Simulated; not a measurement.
# H₃S+ (singlet): correlated methods under varied settings at distance S1–H2 = 1.517 Å

Aim: run H₃S+ (singlet) at one geometry under a spread of methods and options, and see what each costs and gives.

Method: the settings change from run to run; program: unnamed code, Gaussian basis.

13 further runs of the same task are left out: 12 that didn't finish, 1 set aside as unsound or not needed.

## 1. What is computed

The geometry derives from a PBE0/def2-TZVP stationary point (not a proven minimum). One bond is set to the value named and the two fragments are kept rigid.

4 atoms, charge 1, spin multiplicity 1.

Atoms are counted from 1 here; the program's logs count them from 0.

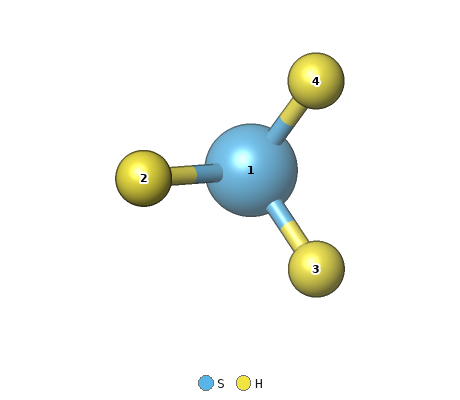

The structure; sulfur blue, hydrogen yellow; atoms are numbered from 1 in the order of the file.

## 2. MP2 on RHF/def2-mTZVP

Contents of in.yaml:

```yaml
crystal:
  periodic: [false, false, false]
  atoms:
    - {symbol: S, position_ang: [-0.003498, -0.000035, -0.064933]}
    - {symbol: H, position_ang: [1.274177, 0.013550, 0.752779]}
    - {symbol: H, position_ang: [-0.592046, 0.987420, 0.656480]}
    - {symbol: H, position_ang: [-0.570865, -0.999868, 0.656400]}
basis:
  gaussian: {orbitals: def2-mTZVP}
total_charge: 1
magnetization: {spin_polarized: false}
correlation: {method: mp2, electrons: all}
output: {forces: true}
```

Command:

```bash
$ dft run in.yaml --threads 1 --pin off --events-out ev --progress --plain --max-ram 2393MiB
```

The log of the run:

```text
Functional definition: HF
  name "HF"
  cite "Fock, Z. Phys. 61, 126 (1930) doi:10.1007/BF01340294"
  parent pbe
  exchange = exact_x
  correlation = 0
303 factors; integrals over basis functions are off by at most 7.3e-4 eV
mean field evaluation 1: about -10855.0651 eV, gradient 1.7e1 eV
mean field evaluation 2: about -10855.0659 eV, gradient 1.7e1 eV
mean field evaluation 4: about -10856.1389 eV, gradient 1.5e0 eV
mean field evaluation 8: about -10856.1533 eV, gradient 3.0e-4 eV
mean field -10856.15334519 eV, -398.9562768706 hartree, gradient 9.7e-7 eV, S^2 0.000000; 0 other end points of the search recorded, 0 dependent functions left out
reference -10856.15334519 eV, -398.9562768706 hartree; 9, 9 occupied and 22, 22 virtual orbitals, 303 factors
second order -4.37807236 eV of doubles, -0.00000000 eV of singles
the calculation of the forces begins
Total energy: -10860.53141755 eV, -399.1171680624 hartree
Atom 0 at    -0.003498    -0.000035    -0.064933 Å, force     2.303444     0.024487     1.595534 eV/Å
Atom 1 at     1.274177     0.013550     0.752779 Å, force    -2.292659    -0.024375    -1.511434 eV/Å
Atom 2 at    -0.592046     0.987420     0.656480 Å, force    -0.005893     0.046876    -0.042048 eV/Å
Atom 3 at    -0.570865    -0.999868     0.656400 Å, force    -0.004893    -0.046988    -0.042052 eV/Å
Dipole moment:     0.032123     0.000326     0.413865 e Å
```

Wall time 0.71 s (1 thread of AMD EPYC, shared host).

## 3. HF/cc-pVDZ

in.yaml, as its differences from that of step 2:

```diff
@@ -8,6 +8,7 @@
 basis:
-  gaussian: {orbitals: def2-mTZVP}
+  gaussian: {orbitals: cc-pVDZ, fitting: {mean_field: def2-universal-jkfit}}
 total_charge: 1
 magnetization: {spin_polarized: false}
-correlation: {method: mp2, electrons: all}
-output: {forces: true}
+hamiltonian: {xc: hf, pseudopotentials: {relativity: none}}
+scf: {lower_state_search: light}
+output: {forces: true, orbitals: {seedname: orbitals}}
```

Launched as before.

The log of the run, shortened:

```text
Functional definition: HF
  name "HF"
  cite "Fock, Z. Phys. 61, 126 (1930) doi:10.1007/BF01340294"
  parent pbe
[...]
182 factors; integrals over basis functions are off by at most 4.7e-1 eV
[...]
mean field -10856.30762849 eV, -398.9619466775 hartree, gradient 9.5e-6 eV, S^2 0.000000; 0 other end points of the search recorded, 0 dependent functions left out
[...]
reference -10856.30762849 eV, -398.9619466775 hartree; 9, 9 occupied and 24, 24 virtual orbitals, 182 factors
Total energy: -10856.30762849 eV, -398.9619466775 hartree
Atom 0 at    -0.003498    -0.000035    -0.064933 Å, force     2.448303     0.026003     2.267696 eV/Å
Atom 1 at     1.274177     0.013550     0.752779 Å, force    -2.567959    -0.027298    -1.791392 eV/Å
Atom 2 at    -0.592046     0.987420     0.656480 Å, force     0.060489    -0.061371    -0.238155 eV/Å
Atom 3 at    -0.570865    -0.999868     0.656400 Å, force     0.059167     0.062665    -0.238150 eV/Å
Dipole moment:     0.038291     0.000392     0.400816 e Å
```

It took 0.46 s on 1 thread of AMD EPYC, shared host.

## 4. NEVPT4(SD)(8,6)/cc-pVDZ

in.yaml, as its differences from that of step 3:

```diff
@@ -10,5 +10,3 @@
 total_charge: 1
-magnetization: {spin_polarized: false}
-hamiltonian: {xc: hf, pseudopotentials: {relativity: none}}
-scf: {lower_state_search: light}
-output: {forces: true, orbitals: {seedname: orbitals}}
+correlation: {method: fic_nevpt4_sd, electrons: outside_noble_gas, active_space: {window: {electrons: 8, orbitals: 6}}}
+scf: {lower_state_search: off}
```

Same command.

The log of the run:

```text
Functional definition: HF
  name "HF"
  cite "Fock, Z. Phys. 61, 126 (1930) doi:10.1007/BF01340294"
  parent pbe
  exchange = exact_x
  correlation = 0
these checks for a lower state are left out or cut short: stability, starts, cluster_reference, orbital_swaps, neighbouring_geometries, increment
182 factors; integrals over basis functions are off by at most 4.7e-1 eV
mean field evaluation 1: about -10855.3542 eV, gradient 1.5e1 eV
mean field evaluation 2: about -10856.2136 eV, gradient 5.1e0 eV
mean field evaluation 4: about -10856.3074 eV, gradient 1.7e-1 eV
mean field -10856.30762849 eV, -398.9619466775 hartree, gradient 2.0e-6 eV, S^2 0.000000; 0 other end points of the search recorded, 0 dependent functions left out
reference -10856.30762849 eV, -398.9619466775 hartree; 9, 9 occupied and 24, 24 virtual orbitals, 182 factors
state -10857.37870224 eV, -399.0013079119 hartree
state -10857.37870224 eV, -399.0013079119 hartree; corrected -10861.09115711 eV, -399.1377381119 hartree
Total energy: -10861.09115711 eV, -399.1377381119 hartree
Checks for a lower state left out: stability, starts, cluster_reference, orbital_swaps, neighbouring_geometries, increment
```

It took 1.3 s on 1 thread of AMD EPYC, shared host.

From the report: 225 determinants; active occupations 2.00, 2.00, 1.98, 1.96, 0.04, 0.02.

## 5. MP2 on RHF/6-31G

Contents of in.yaml:

```yaml
crystal:
  periodic: [false, false, false]
  atoms:
    - {symbol: S, position_ang: [-0.003498, -0.000035, -0.064933]}
    - {symbol: H, position_ang: [1.274177, 0.013550, 0.752779]}
    - {symbol: H, position_ang: [-0.592046, 0.987420, 0.656480]}
    - {symbol: H, position_ang: [-0.570865, -0.999868, 0.656400]}
basis:
  gaussian: {orbitals: 6-31G}
total_charge: 1
magnetization: {spin_polarized: false}
correlation: {method: mp2, electrons: outside_noble_gas}
```

Same command.

The log of the run:

```text
Functional definition: HF
  name "HF"
  cite "Fock, Z. Phys. 61, 126 (1930) doi:10.1007/BF01340294"
  parent pbe
  exchange = exact_x
  correlation = 0
236 factors; integrals over basis functions are off by at most 3.0e-4 eV
mean field evaluation 1: about -10852.7827 eV, gradient 1.6e1 eV
mean field evaluation 2: about -10852.7839 eV, gradient 1.5e1 eV
mean field evaluation 4: about -10853.7255 eV, gradient 6.9e-1 eV
mean field evaluation 8: about -10853.7281 eV, gradient 1.5e-6 eV
mean field -10853.72810616 eV, -398.8671509802 hartree, gradient 1.4e-6 eV, S^2 0.000000; 0 other end points of the search recorded, 0 dependent functions left out
5 core orbitals not correlated: weight in the atoms' cores, before any rotation towards them, 1.000 or more for the frozen orbitals, at most 0.000 for the correlated occupied ones
reference -10853.72810616 eV, -398.8671509802 hartree; 4, 4 occupied and 10, 10 virtual orbitals, 236 factors
second order -1.86371749 eV of doubles, -0.00000000 eV of singles
Total energy: -10855.59182365 eV, -398.9356413347 hartree
```

Wall time 0.31 s (1 thread of AMD EPYC, shared host).

## 6. CCSD(T) on UHF/STO-3G

in.yaml, as its differences from that of step 5:

```diff
@@ -8,5 +8,6 @@
 basis:
-  gaussian: {orbitals: 6-31G}
+  gaussian: {orbitals: STO-3G}
 total_charge: 1
-magnetization: {spin_polarized: false}
-correlation: {method: mp2, electrons: outside_noble_gas}
+magnetization: {spin_polarized: true, initial_magnetization: 0}
+hamiltonian: {pseudopotentials: {relativity: scalar}}
+correlation: {method: ccsd_t, electrons: valence, diis_vectors: 12}
```

Launched as before.

The log of the run, shortened:

```text
Functional definition: HF
  name "HF"
  cite "Fock, Z. Phys. 61, 126 (1930) doi:10.1007/BF01340294"
  parent pbe
[...]
131 factors; integrals over basis functions are off by at most 1.8e-5 eV
[...]
mean field -10761.70239074 eV, -395.4852683157 hartree, gradient 3.8e-6 eV, S^2 0.000000; 0 other end points of the search recorded, 0 dependent functions left out
5 core orbitals not correlated: weight in the atoms' cores, before any rotation towards them, 1.000 or more for the frozen orbitals, at most 0.000 for the correlated occupied ones
reference -10761.70239074 eV, -395.4852683157 hartree; 4, 4 occupied and 3, 3 virtual orbitals, 131 factors
second order -1.26287040 eV of doubles, -0.00000000 eV of singles
cycle   1  -1.65245125 eV  change   -3.9e-1 eV  update   5.5e-2
[...]
cycle   8  -1.89246515 eV  change    2.6e-6 eV  update   1.7e-6
perturbative correction -0.00235307 eV, -0.0000864739 hartree
Total energy: -10763.59720897 eV, -395.5549016013 hartree
Relativity: scalar
```

Wall time 0.65 s (1 thread of AMD EPYC, shared host).

From the report: ⟨S²⟩ of the determinant 0.000 (pure singlet: 0.00); correlation -1.8948 eV; T1 0.008; largest double amplitude 0.11.

## 7. CCSDT/STO-3G

in.yaml, as its differences from that of step 6:

```diff
@@ -11,3 +11,4 @@
 magnetization: {spin_polarized: true, initial_magnetization: 0}
-hamiltonian: {pseudopotentials: {relativity: scalar}}
-correlation: {method: ccsd_t, electrons: valence, diis_vectors: 12}
+hamiltonian: {xc: {name: r2SCAN}}
+correlation: {method: ccsdt, electrons: all}
+output: {forces: true}
```

Same command.

The log of the run, shortened:

```text
Functional definition: r2SCAN
  name "r2SCAN"
  cite "Furness, Kaplan, Ning, Perdew & Sun, J. Phys. Chem. Lett. 11, 8208 (2020) doi:10.1021/acs.jpclett.0c02405"
  cite "Furness, Kaplan, Ning, Perdew & Sun, J. Phys. Chem. Lett. 11, 9248 (2020) doi:10.1021/acs.jpclett.0c03077"
  parent r2scan
[...]
182 factors; integrals over basis functions are off by at most 3.6e-8 eV
[...]
mean field -10756.21092371 eV, -395.2834606249 hartree, gradient 1.9e-6 eV, S^2 0.000000; 0 other end points of the search recorded, 0 dependent functions left out
reference -10738.94210034 eV, -394.6488430713 hartree; 9, 9 occupied and 3, 3 virtual orbitals, 182 factors
second order -1.32597518 eV of doubles, -0.07243826 eV of singles
cycle   1  -1.77569003 eV  change   -3.8e-1 eV  update   5.4e-2
[...]
cycle  10  -2.00876549 eV  change   -2.9e-7 eV  update   2.3e-7
[...]
Total energy: -10740.95086583 eV, -394.7226638413 hartree
Atom 0 at    -0.003498    -0.000035    -0.064933 Å, force     3.203210     0.034120     0.502962 eV/Å
Atom 1 at     1.274177     0.013550     0.752779 Å, force    -2.416930    -0.025699    -1.527373 eV/Å
Atom 2 at    -0.592046     0.987420     0.656480 Å, force    -0.400544     0.690527     0.512234 eV/Å
Atom 3 at    -0.570865    -0.999868     0.656400 Å, force    -0.385735    -0.698948     0.512178 eV/Å
Dipole moment:     0.024925     0.000248     0.433056 e Å
```

It took 5.5 s on 1 thread of AMD EPYC, shared host.

From the report: ⟨S²⟩ of the determinant 0.000 (pure singlet: 0.00); correlation -2.0088 eV; T1 0.007; largest double amplitude 0.11. The orbitals are Kohn-Sham ones, so correlation energy and T1 don't compare with those on Hartree-Fock orbitals.

## 8. The runs in one table

Where basis and cores are those of an earlier RCCSDTQ/cc-pVDZ run (-10861.2124 eV), and the state is the same kind, the miss against it is given.

```csv
level,correlated,functions,energy (eV),from RCCSDTQ (meV),time
MP2 on RHF/def2-mTZVP,all,31,-10860.5314,,0.71 s
HF/cc-pVDZ,,33,-10856.3076,,0.46 s
"NEVPT4(SD)(8,6)/cc-pVDZ",outside noble gas,33,-10861.0912,121.2,1.3 s
MP2 on RHF/6-31G,outside noble gas,19,-10855.5918,,0.31 s
CCSD(T) on UHF/STO-3G (relativity set),valence,12,-10763.5972,,0.65 s
CCSDT/STO-3G (on r2SCAN orbitals),all,12,-10740.9509,,5.5 s
```

## 9. Results

| quantity | value |
| --- | --- |
| runs | 6 |
| quickest | MP2 on RHF/6-31G, 0.31 s |
| slowest | CCSDT/STO-3G (on r2SCAN orbitals), 5.5 s |

Total energies in different bases, with other cores or another treatment of relativity can't be set against each other. CCSDT/STO-3G (on r2SCAN orbitals) took 18 times as long as MP2 on RHF/6-31G; the jobs differ in more than the method.
